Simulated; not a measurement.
## Run report: ScAlN2, geometry relaxation (part 1 of 2)

- system: ScAlN2 (P1, 8 atoms in the cell)
- method: DFT PBE, scalar-relativistic, plane waves, PAW, no spin polarisation

The structure derives from a Materials Project entry. It belongs to a series of runs on one base structure; here: all Al atoms moved 0.5 A in one direction; relaxed back.

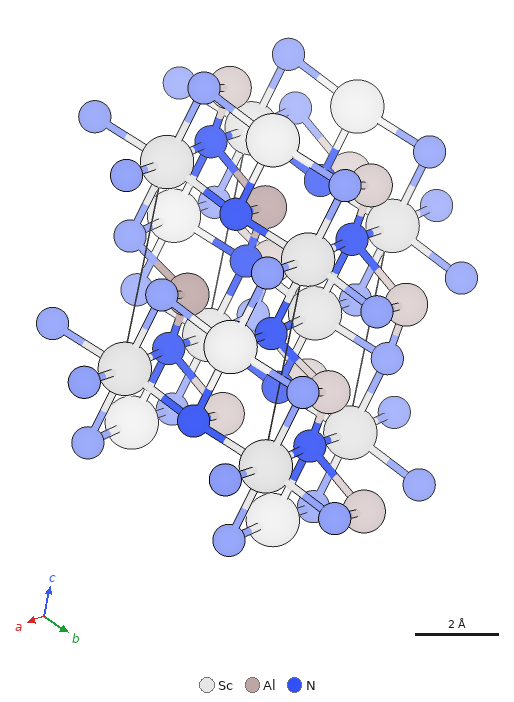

Fig. 1: The starting structure (ball-and-stick view of the reduced cell, seen slightly off an axis; neighbours outside the cell are drawn fainter). An atom can appear more than once, as a periodic image.

### Summary

```json
{"quantity": "outcome", "value": "converged"}
{"quantity": "space group (tolerance 0.01 Å)", "value": "P1 (1) → I4₁/amd (141)"}
{"quantity": "electrons treated", "value": "48"}
{"quantity": "free energy", "value": "−6894.0605 eV"}
{"quantity": "Fermi energy", "value": "12.206 eV"}
{"quantity": "gap on the k-point mesh", "value": "0.98 eV"}
{"quantity": "pressure", "value": "−0.01 GPa"}
{"quantity": "final volume", "value": "81.01 Å³"}
{"quantity": "largest force (length of the vector) at the end", "value": "0.004 eV/Å"}
{"quantity": "final cell", "value": "a = 5.222 Å, b = 5.222 Å, c = 5.222 Å, α = 130.25°, β = 130.25°, γ = 73.01°"}
{"quantity": "hardware", "value": "2 threads of Arm Neoverse V2, 24 GiB of memory available, shared host"}
{"quantity": "wall time", "value": "4.5 min (CPU time 9 min)"}
{"quantity": "peak memory", "value": "0.79 GiB"}
```

### Input
```yaml
crystal:
  lattice:
    - [-2.1967422769, 2.1967422769, 4.1966492994]
    - [2.1967422769, -2.1967422769, 4.1966492994]
    - [2.1967422769, 2.1967422769, -4.1966492994]
  atoms:
    - { symbol: Sc, position: [0.7722360536, 0.2574499293, 0.5020250138] }
    - { symbol: Sc, position: [0.0222360536, 0.0074499293, 0.0020250138] }
    - { symbol: Al, position: [0.1832918393, 0.727650212, 0.4939249585] }
    - { symbol: Al, position: [0.4332918393, 0.477650212, -0.0060750415] }
    - { symbol: "N", position: [0.510107923, 0.9953217987, 0.5020250138] }
    - { symbol: "N", position: [0.2843641842, 0.2695780599, 0.0020250138] }
    - { symbol: "N", position: [0.0343641842, 0.5195780599, 0.5020250138] }
    - { symbol: "N", position: [0.760107923, 0.7453217987, 0.0020250138] }
basis:
  ecutwfc: 420
kpoints:
  mp_grid: { grid: [8, 8, 8] }
hamiltonian:
  xc: pbe
scf:
  occupations: { method: gaussian, width: 0.05 }
output:
  forces: true
  stress: true
  eigenvalues: true
relax:
  adjacent_minimum: "off"
  f_tol: 0.01
  max_steps: 80
  cell: { stress_tol: 0.1 }
```

Run as:
```bash
dft run input.yaml --threads 2 --pin off --max-ram 5120MiB --backend cpu --events-out ev --progress --plain --runs-dir out
```

### The program's output
```
Engine: dft, aarch64-unknown-linux-gnu
Pseudopotentials: kind: paw
Pseudopotential: Sc, paw, valence charge 11, recommended cutoff 420 eV (normal), Sc.paw
Pseudopotential: Al, paw, valence charge 3, recommended cutoff 420 eV (normal), Al.paw
Pseudopotential: N, paw, valence charge 5, recommended cutoff 420 eV (normal), N.paw
Functional definition: PBE
  parameter kappa = 0.804
  parameter beta = 0.06672455060314922
  exchange = pbe_x(kappa = kappa, mu = beta*pi^2/3)
  correlation = pbe_c(beta = beta)
Crystal: 8 atoms, lattice volume = 81.007 Å³
Basis set: ecut = 420 eV, 1599 PW (Γ), exchange–correlation on 72×72×72 points (8 copies of the dense FFT grid, shifted against one another)
Bands: 32, of which v1, the nominal top of the filled ones, is band 24 counted from 1 (23 counted from 0)
Symmetry: 1 space group operations
Space group: P1 (ITA 1), of the structure as read, at distance tolerance 4.3e-5 Å
k-points: 260 of 512 (time reversal used)
Non-local potential: Sc, projectors of the file, l = 0: 3, l = 1: 2, l = 2: 3, l = 3: 1
Non-local potential: Al, projectors of the file, l = 0: 2, l = 1: 2, l = 2: 1
Non-local potential: N, projectors of the file, l = 0: 2, l = 1: 2, l = 2: 1
PAW form: soft (Blöchl's): semilocal exchange-correlation on the pseudo side does not see the compensation charge
PAW one-centre angular grid: Sc, 590 points (default); XC on 64 Gauss nodes
PAW one-centre angular grid: Al, 110 points (default); XC on 64 Gauss nodes
PAW one-centre angular grid: N, 110 points (default); XC on 64 Gauss nodes
Initial density: superposition of atomic densities (neutral atoms: chi_scale 0, normalization atom), corrected by the library's trained network
Initial wavefunctions: pseudopotential atomic-orbital guess
Functional: x = pbe(κ = 0.804, μ = 0.2195149727645171), c = pbe(β = 0.06672455060314922)
SCF iter   1: F=—  HF=-6889.543816 eV  |F-HF|=—  |Δ(HF+E_count)|=         —  Δρ=4.76e-3  dr2=2.01e-2  ethr=1.77e-3  ⟨swp⟩=6.3  Hψ=37819  notcnv=0  defer=60
preconditioner: auto → none  [insulator: Δε(μ)=0.959 eV  Ē_g=15.709 eV  σ=0.050 eV  W_gap=1.00  n_scr=14 (ndim 8)  ℏωp=27.4 eV  f_vac=0.000  D(μ)=0.00/eV (n_scr^D=0)  ε∞_Penn≈4.0]
SCF iter   2: F=—  HF=-6889.540318 eV  |F-HF|=—  |Δ(HF+E_count)|=   3.50e-3  Δρ=1.50e-3  dr2=1.04e-3  ethr=4.19e-5  ⟨swp⟩=2.0  Hψ=11894  notcnv=0  defer=257
SCF iter   3: F=—  HF=-6889.540468 eV  |F-HF|=—  |Δ(HF+E_count)|=   1.50e-4  Δρ=5.26e-4  dr2=9.53e-5  ethr=2.17e-6  ⟨swp⟩=2.4  Hψ=11498  notcnv=0  defer=257
SCF iter   4: F=—  HF=-6889.540436 eV  |F-HF|=—  |Δ(HF+E_count)|=   3.21e-5  Δρ=9.99e-5  dr2=2.66e-6  ethr=1.99e-7  ⟨swp⟩=2.2  Hψ=11112  notcnv=0  defer=257
iter 5 did not close the SCF: its close was put off for the readings that it lacked (scf_convergence_deferred on its scf_iter line)
SCF iter   5: F=-6889.540440 eV  HF=-6889.540439 eV  |F-HF|=1.08e-8  |Δ(HF+E_count)|=   3.65e-6  Δρ=1.32e-5  dr2=7.35e-8  ethr=5.53e-9  ⟨swp⟩=2.0  Hψ=11343  notcnv=0  defer=257
SCF iter   6: F=-6889.540440 eV  HF=-6889.540440 eV  |F-HF|=4.21e-9  |Δ(HF+E_count)|=   3.88e-8  Δρ=3.93e-6  dr2=1.05e-8  ethr=1.53e-10  ⟨swp⟩=7.1  Hψ=35157  notcnv=0
SCF 1 converged in 6 iterations: F = -6889.540440 eV  dr2 = 1.05e-8
  greatest PAW one-centre occupation: 0.998 electrons in one spin orbital (limit 2), on the Sc atom at site 1 (counted from 0), in its partial waves of l = 0
relax step   1: F+E_penalty+E_count = -6889.54043953 eV  Δ(F+E_penalty+E_count) = +0.000e0 eV  max|allowed force component| = 1.315e1 eV/Å  Δτ_max = 0.0000 Å  P = +24.384 GPa  Ω = 81.007 Å³  (6 SCF iters, dr2 threshold 1.00e-7 eV, accepted)
Crystal: 8 atoms, lattice volume = 81.800 Å³
Basis set: ecut = 420 eV, 1615 PW (Γ), exchange–correlation on 72×72×72 points (8 copies of the dense FFT grid, shifted against one another)
Initial density: handed on by an earlier stage of this run
Initial wavefunctions: those handed on with the density
iter 1 solved again at ethr=9.05e-4 eV; its pass at ethr=3.10e-3 eV (dr2=4.35e-1 eV) is discarded
SCF iter   1: F=—  HF=-6892.273506 eV  |F-HF|=—  |Δ(HF+E_count)|=         —  Δρ=2.52e-2  dr2=4.37e-1  ethr=9.05e-4  ⟨swp⟩=1.4  Hψ=50917  notcnv=0
preconditioner: auto → none  [insulator: Δε(μ)=1.150 eV  Ē_g=15.610 eV  σ=0.050 eV  W_gap=1.00  n_scr=14 (ndim 8)  ℏωp=27.2 eV  f_vac=0.000  D(μ)=0.00/eV (n_scr^D=0)  ε∞_Penn≈4.0]
SCF iter   2: F=—  HF=-6892.168197 eV  |F-HF|=—  |Δ(HF+E_count)|=   1.05e-1  Δρ=6.98e-3  dr2=1.38e-2  ethr=9.05e-4  ⟨swp⟩=2.1  Hψ=14479  notcnv=0
SCF iter   3: F=—  HF=-6892.166821 eV  |F-HF|=—  |Δ(HF+E_count)|=   1.38e-3  Δρ=2.81e-3  dr2=2.09e-3  ethr=2.87e-5  ⟨swp⟩=2.1  Hψ=12969  notcnv=0  defer=2
SCF iter   4: F=—  HF=-6892.166981 eV  |F-HF|=—  |Δ(HF+E_count)|=   1.60e-4  Δρ=3.32e-4  dr2=5.33e-5  ethr=4.36e-6  ⟨swp⟩=2.0  Hψ=12242  notcnv=0  defer=2
SCF iter   5: F=—  HF=-6892.167127 eV  |F-HF|=—  |Δ(HF+E_count)|=   1.46e-4  Δρ=7.02e-5  dr2=2.42e-6  ethr=1.11e-7  ⟨swp⟩=2.0  Hψ=11706  notcnv=0  defer=2
SCF iter   6: F=-6892.167127 eV  HF=-6892.167127 eV  |F-HF|=3.61e-8  |Δ(HF+E_count)|=   6.89e-8  Δρ=1.80e-5  dr2=1.45e-7  ethr=1.67e-9  ⟨swp⟩=7.1  Hψ=35783  notcnv=0
SCF 2 converged in 6 iterations: F = -6892.167127 eV  dr2 = 1.45e-7
relax step   2: F+E_penalty+E_count = -6892.16712743 eV  Δ(F+E_penalty+E_count) = -2.627e0 eV  max|allowed force component| = 6.993e0 eV/Å  Δτ_max = 0.1389 Å  P = +10.048 GPa  Ω = 81.800 Å³  energy of the carried Pulay correction = -2.308e-3 eV  (6 SCF iters, dr2 threshold 8.00e-7 eV, accepted)
Crystal: 8 atoms, lattice volume = 73.051 Å³
Basis set: ecut = 420 eV, 1419 PW (Γ), exchange–correlation on 72×72×72 points (8 copies of the dense FFT grid, shifted against one another)
iter 1 solved again at ethr=1.37e-3 eV; its pass at ethr=3.10e-3 eV (dr2=6.57e-1 eV) is discarded
SCF iter   1: F=—  HF=-6893.549511 eV  |F-HF|=—  |Δ(HF+E_count)|=         —  Δρ=2.96e-2  dr2=6.60e-1  ethr=1.37e-3  ⟨swp⟩=1.6  Hψ=51651  notcnv=0
preconditioner: auto → none  [insulator: Δε(μ)=0.938 eV  Ē_g=16.332 eV  σ=0.050 eV  W_gap=1.00  n_scr=14 (ndim 8)  ℏωp=28.8 eV  f_vac=0.000  D(μ)=0.00/eV (n_scr^D=0)  ε∞_Penn≈4.1]
SCF iter   2: F=—  HF=-6893.340207 eV  |F-HF|=—  |Δ(HF+E_count)|=   2.09e-1  Δρ=8.56e-3  dr2=2.69e-2  ethr=1.37e-3  ⟨swp⟩=2.4  Hψ=14869  notcnv=0  defer=15
SCF iter   3: F=—  HF=-6893.337044 eV  |F-HF|=—  |Δ(HF+E_count)|=   3.16e-3  Δρ=3.14e-3  dr2=2.93e-3  ethr=5.61e-5  ⟨swp⟩=2.9  Hψ=13618  notcnv=0  defer=40
SCF iter   4: F=—  HF=-6893.337559 eV  |F-HF|=—  |Δ(HF+E_count)|=   5.16e-4  Δρ=5.30e-4  dr2=8.34e-5  ethr=6.11e-6  ⟨swp⟩=2.0  Hψ=12440  notcnv=0  defer=40
SCF iter   5: F=—  HF=-6893.337566 eV  |F-HF|=—  |Δ(HF+E_count)|=   7.03e-6  Δρ=9.39e-5  dr2=5.57e-6  ethr=1.74e-7  ⟨swp⟩=2.0  Hψ=13571  notcnv=0  defer=40
SCF iter   6: F=-6893.337565 eV  HF=-6893.337565 eV  |F-HF|=7.01e-8  |Δ(HF+E_count)|=   1.05e-6  Δρ=2.75e-5  dr2=3.50e-7  ethr=1.67e-9  ⟨swp⟩=7.2  Hψ=37489  notcnv=0
SCF 3 converged in 6 iterations: F = -6893.337565 eV  dr2 = 3.50e-7
relax step   3: F+E_penalty+E_count = -6893.33756523 eV  Δ(F+E_penalty+E_count) = -1.170e0 eV  max|allowed force component| = 1.406e0 eV/Å  Δτ_max = 0.1832 Å  P = +28.161 GPa  Ω = 73.051 Å³  energy of the carried Pulay correction = +2.446e-2 eV  (6 SCF iters, dr2 threshold 8.00e-7 eV, accepted)
Crystal: 8 atoms, lattice volume = 79.139 Å³
Basis set: ecut = 420 eV, 1555 PW (Γ), exchange–correlation on 72×72×72 points (8 copies of the dense FFT grid, shifted against one another)
iter 1 solved again at ethr=4.54e-4 eV; its pass at ethr=3.10e-3 eV (dr2=2.18e-1 eV) is discarded
SCF iter   1: F=—  HF=-6894.012807 eV  |F-HF|=—  |Δ(HF+E_count)|=         —  Δρ=1.52e-2  dr2=2.19e-1  ethr=4.54e-4  ⟨swp⟩=1.7  Hψ=49387  notcnv=0
preconditioner: auto → none  [insulator: Δε(μ)=0.890 eV  Ē_g=15.849 eV  σ=0.050 eV  W_gap=1.00  n_scr=14 (ndim 8)  ℏωp=27.7 eV  f_vac=0.000  D(μ)=0.00/eV (n_scr^D=0)  ε∞_Penn≈4.1]
SCF iter   2: F=—  HF=-6893.943757 eV  |F-HF|=—  |Δ(HF+E_count)|=   6.90e-2  Δρ=2.94e-3  dr2=3.00e-3  ethr=4.54e-4  ⟨swp⟩=2.5  Hψ=14727  notcnv=0  defer=4
SCF iter   3: F=—  HF=-6893.943339 eV  |F-HF|=—  |Δ(HF+E_count)|=   4.18e-4  Δρ=1.31e-3  dr2=6.41e-4  ethr=6.26e-6  ⟨swp⟩=2.0  Hψ=11506  notcnv=0  defer=5
SCF iter   4: F=—  HF=-6893.943315 eV  |F-HF|=—  |Δ(HF+E_count)|=   2.39e-5  Δρ=1.71e-4  dr2=2.06e-5  ethr=1.34e-6  ⟨swp⟩=2.5  Hψ=12756  notcnv=0  defer=5
SCF iter   5: F=—  HF=-6893.943312 eV  |F-HF|=—  |Δ(HF+E_count)|=   3.07e-6  Δρ=4.29e-5  dr2=1.30e-6  ethr=4.30e-8  ⟨swp⟩=2.0  Hψ=12157  notcnv=0  defer=5
SCF iter   6: F=-6893.943312 eV  HF=-6893.943312 eV  |F-HF|=1.10e-8  |Δ(HF+E_count)|=   1.29e-7  Δρ=8.14e-6  dr2=2.67e-8  ethr=1.67e-9  ⟨swp⟩=6.5  Hψ=34292  notcnv=0
SCF 4 converged in 6 iterations: F = -6893.943312 eV  dr2 = 2.67e-8
relax step   4: F+E_penalty+E_count = -6893.94331180 eV  Δ(F+E_penalty+E_count) = -6.057e-1 eV  max|allowed force component| = 1.009e0 eV/Å  Δτ_max = 0.0279 Å  P = +5.917 GPa  Ω = 79.139 Å³  energy of the carried Pulay correction = +5.523e-3 eV  (6 SCF iters, dr2 threshold 8.00e-7 eV, accepted)
Crystal: 8 atoms, lattice volume = 80.975 Å³
iter 1 solved again at ethr=1.52e-4 eV; its pass at ethr=3.10e-3 eV (dr2=7.27e-2 eV) is discarded
SCF iter   1: F=—  HF=-6894.084256 eV  |F-HF|=—  |Δ(HF+E_count)|=         —  Δρ=8.97e-3  dr2=7.23e-2  ethr=1.52e-4  ⟨swp⟩=1.8  Hψ=47100  notcnv=0
preconditioner: auto → none  [insulator: Δε(μ)=0.929 eV  Ē_g=15.743 eV  σ=0.050 eV  W_gap=1.00  n_scr=14 (ndim 8)  ℏωp=27.4 eV  f_vac=0.000  D(μ)=0.00/eV (n_scr^D=0)  ε∞_Penn≈4.0]
SCF iter   2: F=—  HF=-6894.060855 eV  |F-HF|=—  |Δ(HF+E_count)|=   2.34e-2  Δρ=2.61e-3  dr2=3.70e-3  ethr=1.51e-4  ⟨swp⟩=2.1  Hψ=14116  notcnv=0  defer=2
SCF iter   3: F=—  HF=-6894.060127 eV  |F-HF|=—  |Δ(HF+E_count)|=   7.28e-4  Δρ=9.24e-4  dr2=3.17e-4  ethr=7.71e-6  ⟨swp⟩=2.0  Hψ=11337  notcnv=0  defer=2
SCF iter   4: F=—  HF=-6894.060059 eV  |F-HF|=—  |Δ(HF+E_count)|=   6.84e-5  Δρ=2.22e-4  dr2=1.96e-5  ethr=6.61e-7  ⟨swp⟩=2.1  Hψ=11500  notcnv=0  defer=2
iter 5 did not close the SCF: its close was put off for the readings that it lacked (scf_convergence_deferred on its scf_iter line)
SCF iter   5: F=-6894.060061 eV  HF=-6894.060061 eV  |F-HF|=2.87e-7  |Δ(HF+E_count)|=   2.39e-6  Δρ=3.11e-5  dr2=6.06e-7  ethr=4.08e-8  ⟨swp⟩=2.0  Hψ=11747  notcnv=0  defer=2
SCF iter   6: F=-6894.060061 eV  HF=-6894.060061 eV  |F-HF|=3.91e-9  |Δ(HF+E_count)|=   2.02e-8  Δρ=9.32e-6  dr2=3.10e-8  ethr=1.26e-9  ⟨swp⟩=3.7  Hψ=33572  notcnv=0
SCF 5 converged in 6 iterations: F = -6894.060061 eV  dr2 = 3.10e-8
  greatest PAW one-centre occupation: 0.998 electrons in one spin orbital (limit 2), on the Sc atom at site 0 (counted from 0), in its partial waves of l = 0
relax step   5: F+E_penalty+E_count = -6894.06006109 eV  Δ(F+E_penalty+E_count) = -1.167e-1 eV  max|allowed force component| = 5.908e-2 eV/Å  Δτ_max = 0.0506 Å  P = +0.108 GPa  Ω = 80.975 Å³  energy of the carried Pulay correction = +9.274e-5 eV  (6 SCF iters, dr2 threshold 8.00e-7 eV, accepted)
Crystal: 8 atoms, lattice volume = 81.008 Å³
iter 1 solved again at ethr=2.84e-6 eV; its pass at ethr=3.10e-3 eV (dr2=1.36e-3 eV) is discarded
SCF iter   1: F=—  HF=-6894.061073 eV  |F-HF|=—  |Δ(HF+E_count)|=         —  Δρ=1.07e-3  dr2=1.40e-3  ethr=2.84e-6  ⟨swp⟩=1.8  Hψ=38161  notcnv=0
preconditioner: auto → none  [insulator: Δε(μ)=0.985 eV  Ē_g=15.762 eV  σ=0.050 eV  W_gap=1.00  n_scr=14 (ndim 8)  ℏωp=27.4 eV  f_vac=0.000  D(μ)=0.00/eV (n_scr^D=0)  ε∞_Penn≈4.0]
SCF iter   2: F=—  HF=-6894.060591 eV  |F-HF|=—  |Δ(HF+E_count)|=   4.83e-4  Δρ=3.84e-4  dr2=8.21e-5  ethr=2.84e-6  ⟨swp⟩=2.0  Hψ=11440  notcnv=0
SCF iter   3: F=—  HF=-6894.060497 eV  |F-HF|=—  |Δ(HF+E_count)|=   9.39e-5  Δρ=1.41e-4  dr2=7.19e-6  ethr=1.71e-7  ⟨swp⟩=2.8  Hψ=14323  notcnv=0
SCF iter   4: F=—  HF=-6894.060498 eV  |F-HF|=—  |Δ(HF+E_count)|=   9.87e-7  Δρ=3.41e-5  dr2=5.21e-7  ethr=1.50e-8  ⟨swp⟩=2.9  Hψ=14463  notcnv=0
iter 5 did not close the SCF: its close was put off for the readings that it lacked (scf_convergence_deferred on its scf_iter line)
SCF iter   5: F=-6894.060498 eV  HF=-6894.060498 eV  |F-HF|=2.11e-9  |Δ(HF+E_count)|=   6.60e-8  Δρ=3.99e-6  dr2=5.66e-9  ethr=1.09e-9  ⟨swp⟩=2.2  Hψ=12393  notcnv=0
SCF iter   6: F=-6894.060498 eV  HF=-6894.060498 eV  |F-HF|=0.00e0  |Δ(HF+E_count)|=   3.06e-9  Δρ=1.06e-6  dr2=4.40e-10  ethr=1.18e-11  ⟨swp⟩=2.0  Hψ=24548  notcnv=0
SCF 6 converged in 6 iterations: F = -6894.060498 eV  dr2 = 4.40e-10
relax step   6: F+E_penalty+E_count = -6894.06049783 eV  Δ(F+E_penalty+E_count) = -4.367e-4 eV  max|allowed force component| = 3.939e-3 eV/Å  Δτ_max = 0.0094 Å  P = -0.009 GPa  Ω = 81.008 Å³  energy of the carried Pulay correction = -3.851e-6 eV  (6 SCF iters, dr2 threshold 2.18e-7 eV, accepted)
Initial wavefunctions: pseudopotential atomic-orbital guess (no wavefunctions were taken with the density)
iter 1 solved again at ethr=6.56e-9 eV; its pass at ethr=3.10e-3 eV (dr2=3.15e-6 eV) is discarded
SCF iter   1: F=—  HF=-6894.060604 eV  |F-HF|=—  |Δ(HF+E_count)|=         —  Δρ=4.19e-6  dr2=9.67e-9  ethr=6.56e-9  ⟨swp⟩=3.3  Hψ=59646  notcnv=0
preconditioner: auto → none  [insulator: Δε(μ)=0.979 eV  Ē_g=15.759 eV  σ=0.050 eV  W_gap=1.00  n_scr=14 (ndim 8)  ℏωp=27.4 eV  f_vac=0.000  D(μ)=0.00/eV (n_scr^D=0)  ε∞_Penn≈4.0]
SCF iter   2: F=—  HF=-6894.060516 eV  |F-HF|=—  |Δ(HF+E_count)|=   8.82e-5  Δρ=2.37e-6  dr2=4.55e-9  ethr=2.01e-11  ⟨swp⟩=3.0  Hψ=16220  notcnv=0
SCF iter   3: F=—  HF=-6894.060516 eV  |F-HF|=—  |Δ(HF+E_count)|=  1.99e-10  Δρ=1.49e-6  dr2=1.33e-9  ethr=9.48e-12  ⟨swp⟩=2.0  Hψ=11436  notcnv=0
iter 4 did not close the SCF: its close was put off for the readings that it lacked (scf_convergence_deferred on its scf_iter line)
SCF iter   4: F=-6894.060516 eV  HF=-6894.060516 eV  |F-HF|=7.91e-11  |Δ(HF+E_count)|=  9.95e-10  Δρ=6.26e-7  dr2=2.09e-10  ethr=2.78e-12  ⟨swp⟩=2.2  Hψ=11432  notcnv=0
iter 5 did not close the SCF: its close was put off for the readings that it lacked (scf_convergence_deferred on its scf_iter line)
SCF iter   5: F=-6894.060516 eV  HF=-6894.060516 eV  |F-HF|=0.00e0  |Δ(HF+E_count)|=  1.36e-10  Δρ=1.57e-7  dr2=1.65e-11  ethr=1.00e-12  ⟨swp⟩=1.9  Hψ=11476  notcnv=0
SCF iter   6: F=-6894.060516 eV  HF=-6894.060516 eV  |F-HF|=1.82e-12  |Δ(HF+E_count)|=  3.64e-12  Δρ=7.95e-8  dr2=3.70e-12  ethr=1.00e-12  ⟨swp⟩=2.0  Hψ=20402  notcnv=0
SCF 7 converged in 6 iterations: F = -6894.060516 eV  dr2 = 3.70e-12
relax step   7: F+E_penalty+E_count = -6894.06051569 eV  Δ(F+E_penalty+E_count) = -1.786e-5 eV  max|allowed force component| = 3.954e-3 eV/Å  Δτ_max = 0.0000 Å  P = -0.007 GPa  Ω = 81.008 Å³  stress off target by 1.67e-2 GPa  SCF on the basis re-selected at this cell (its energy is not comparable with the rows above)  (6 SCF iters)
```
